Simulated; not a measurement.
Consider MnB, space group Pnma.

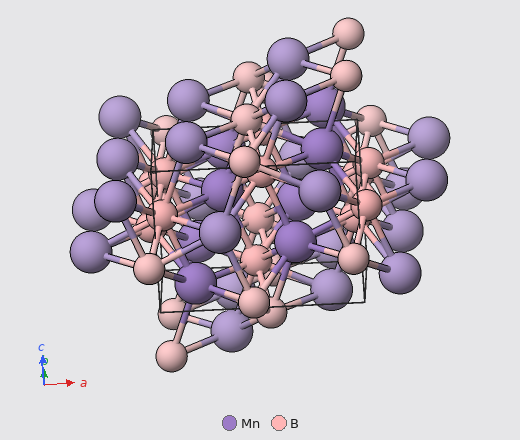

The structure (manganese light purple, boron pink). 1×2×1 cells are drawn. Some periodic images of atoms are drawn too.

```
Mn B
1.0
     5.56318    0.00000    0.00000
     0.00000    2.97685    0.00000
     0.00000    0.00000    4.14724
Mn B
4 4
Cartesian
  0.9785 0.7442 0.5011
  1.8031 2.2326 2.5747
  3.7600 0.7442 1.5725
  4.5847 2.2326 3.6461
  0.1897 0.7442 2.5414
  2.5919 2.2326 0.4678
  2.9713 0.7442 3.6794
  5.3735 2.2326 1.6058
```

Level of theory: PBEsol; plane-wave spin-polarised DFT, collinear, default PAW files, exchange couplings from one run's states. Run with cutoff 420 eV, 6×12×8 k-mesh, Fermi-Dirac occupations, smearing width 0.05 eV, search for lower states off, 8×12×10 mesh for the sums, bands up to c72, PAW set soft 2, starting moments 1.9 1.9 1.9 1.9 0 0 0 0 μB. The run is spin-polarised. Functional: PBEsol. Couplings at constrained moments. The cell is a database entry; whether it is the phase that this substance takes at low temperature was not checked, so the results belong to this structure alone. The program's own search for lower states was off in the run that this rests on.

Adiabatic magnons with no anisotropy gap and no damping.

**Question.** Give the magnon branches at this level of theory.

Without anisotropy a common turn of all spins costs nothing, so the lowest branch starts at zero at Γ. It rises as q², as in a ferromagnet. The highest branch reaches 458 meV on this path, between Γ and X. No branch goes negative on this path.

Magnon branches along the path, in meV:

```tsv
point	branch 1	branch 2	branch 3	branch 4
Γ	0.0	330.4	413.6	452.2
X	134.7	134.7	455.9	455.9
S	336.6	336.6	336.6	336.6
Y	292.8	292.8	402.8	402.8
Γ	0.0	330.4	413.6	452.2
Z	141.0	141.0	393.5	393.5
U	126.0	126.0	369.6	369.6
```

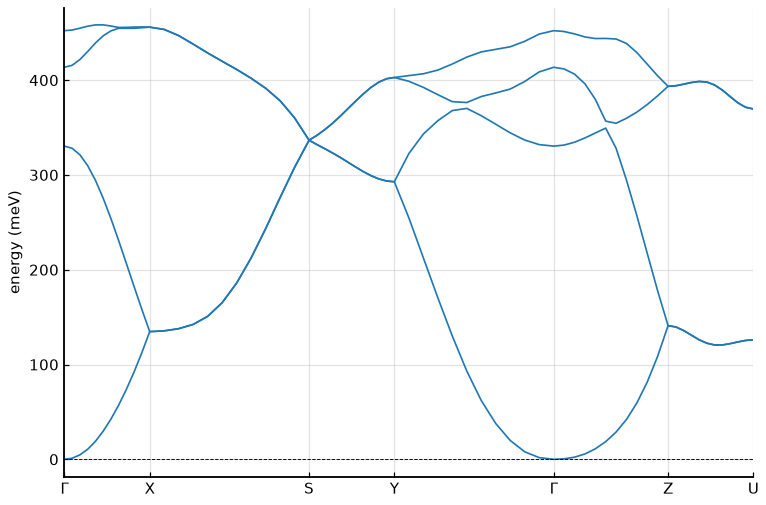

Magnon branches along the path.

The run (SCF, exchange couplings and bands, from a saved state, PBEsol, spin-polarised, MnB, 8 atoms, k-mesh 6×12×8, cutoff 420 eV) took 64 min on 4 threads of Arm Neoverse V2, shared host. The earlier runs whose files it reads are not counted.

[Logs and program files are shortened in this print: banners, set-up blocks, solver, clock and traceback lines can be left out without a mark of their own.]

[Logs are printed without paths, hosts, clocks, repeated set-up lines and the standing remarks that a program may print on its own settings, such as how far it seeks lower states.]

[Hosts, paths, dates, database ids (printed as entryN), source tags and the programs' standing remarks are cut or masked in the printed files.]

[Where a cell is said to come from a database of computed structures, the database is the Materials Project.]
